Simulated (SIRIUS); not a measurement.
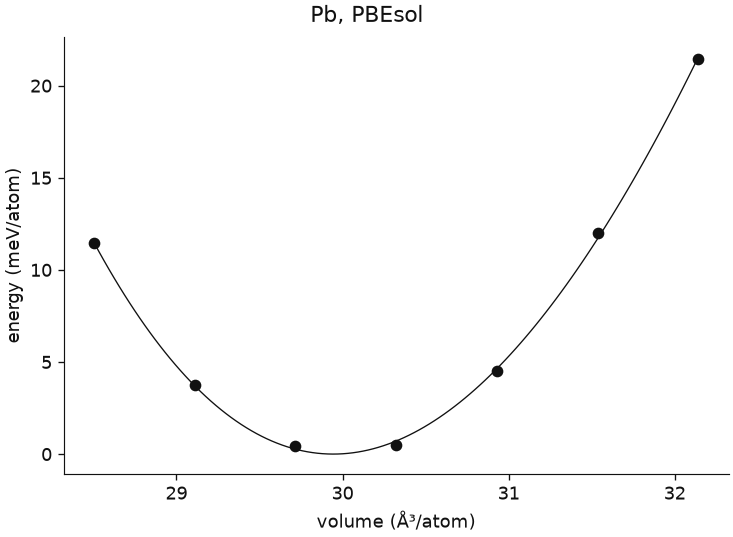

Plotted: energy against volume for Pb, space group Fm-3m (No. 225).

Cell as given: a = 3.500 Å, b = 3.500 Å, c = 3.500 Å, α = 60.00°, β = 60.00°, γ = 60.00°; 1 atom.

Computed with SIRIUS 7.12.0: all-electron LAPW DFT, no spin polarisation; energies at scaled volumes of the given cell, shape and fractions fixed, counted from the fit's minimum, third-order Birch-Murnaghan fit. Level: PBEsol.

k mesh 9×9×9; occupations Fermi–Dirac; smearing width 0.05 eV; potentials all electron FP LAPW; program settings basis apw+lo standard, gk cutoff 3.4 1/bohr, pw cutoff 20 1/bohr.

This calculation gives: equilibrium volume 29.94 Å³/atom and bulk modulus 48.6 GPa.

Now the level changes from PBEsol to LDA. How do these quantities change?

The equilibrium volume falls from 29.94 to 28.98 Å³/atom (−3.2 %) and the bulk modulus rises from 48.6 to 52.2 GPa (+7.4 %).

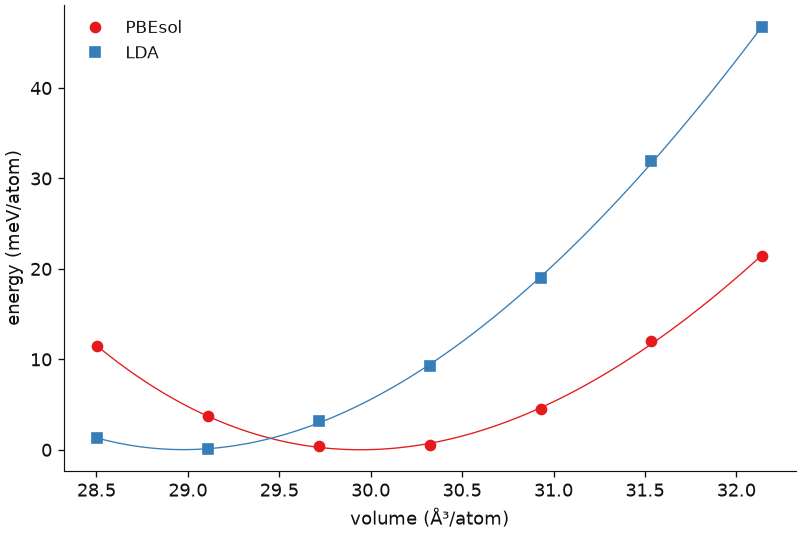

The two results together.

For both, limits of the calculation: spin-orbit coupling left out, heavy elements.

V0 and the bulk modulus come from third-order Birch–Murnaghan fits.

Wall time of the runs: LDA equation of state, 5.2 min; PBEsol equation of state, 5.4 min. They ran on one thread of Arm Neoverse V1. This isn't a like-for-like benchmark. The hosts were shared with other jobs, which can slow a run.
